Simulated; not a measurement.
# Co on the Ga site in GaAs: how the atoms around it move

Co on the Ga site in GaAs, a crystal with space group F4̄3m: neutral, in a supercell of 64 atoms whose total spin moment was set to 4 μB. The atoms were relaxed with PBE.

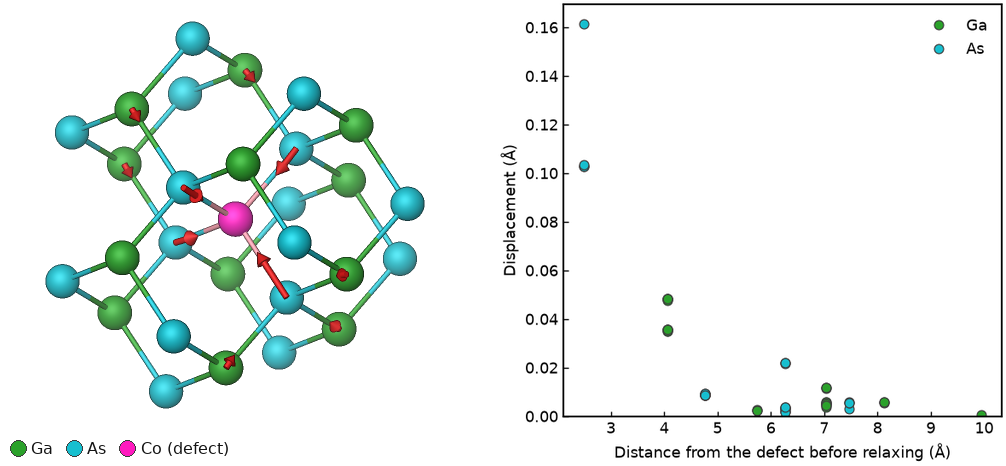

Left: the surroundings of the defect before relaxing, with arrows 9 times as long as the displacements. Right: how far each other atom moves.

The nearest neighbours of the Co atom are four As. Their distance from it shrinks from 2.49 to 2.37 Å on average. The largest displacement of another atom is 0.16 Å; beyond 5.7 Å, half the shortest distance between a defect and its periodic image, no atom moves by more than 0.03 Å.

Cost of the run (relaxation of atoms, PBE, spin-polarised, Ga31CoAs32, 64 atoms, k-mesh 1×1×1, cutoff 420 eV): 14 s of wall time on 1 × NVIDIA GB200 (shared by up to 2 runs) with 32 threads of Arm Neoverse V2, shared host.
